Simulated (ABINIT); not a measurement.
# Electron bands of AlN

AlN in the hexagonal space group P6₃mc; a = 3.113 Å and c = 4.981 Å. The plot shows bands computed with LDA in ABINIT (a plane-wave cutoff of 980 eV). Dots are the computed points. Zero is the top of the valence band.

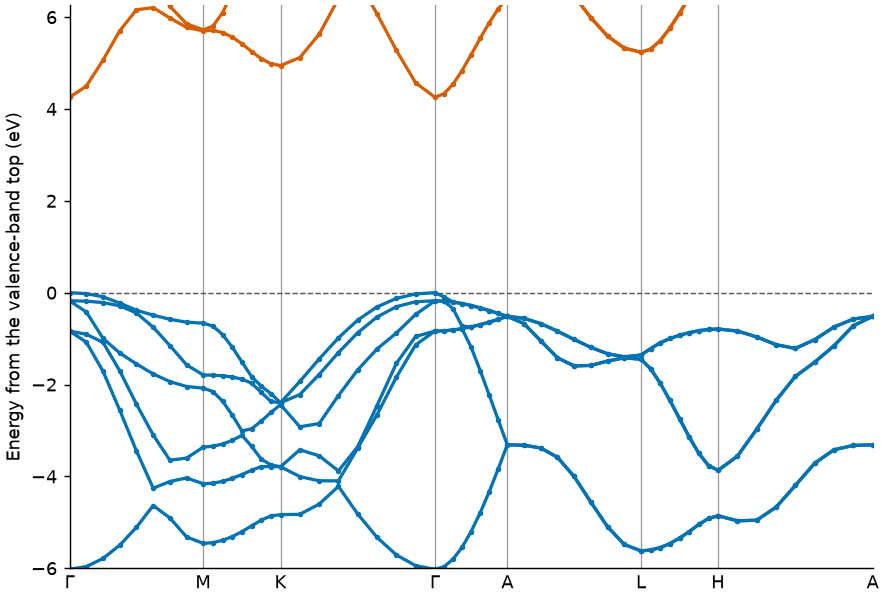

Both band edges lie at Γ on this path. The smallest gap on the path, 4.25 eV, is a vertical one to within 0.01 eV. Gaps from LDA tend to fall short of measured ones, often by a third or more.

| point | highest filled (eV) | lowest empty (eV) | difference (eV) |
| --- | --- | --- | --- |
| Γ | 0.00 | 4.25 | 4.25 |
| M | −0.66 | 5.70 | 6.36 |
| K | −2.40 | 4.95 | 7.34 |
| A | −0.52 | 6.43 | 6.94 |
| L | −1.36 | 5.23 | 6.59 |
| H | −0.79 | 7.33 | 8.12 |

Some of these levels lie outside the frame of the plot.

Wall times in the study that this comes from, which may hold more runs than are used here (ABINIT, LDA, AlN, 4 atoms, cutoff 36 Ha), all on 4 MPI ranks of Arm Neoverse V2, shared host:

| run | k-mesh | wall time |
| --- | --- | --- |
| SCF | 6×6×4 | 7 s |
| bands | – | 11 s |

Each time is that of one step. Some steps read the files of earlier runs, which need not all be listed here.
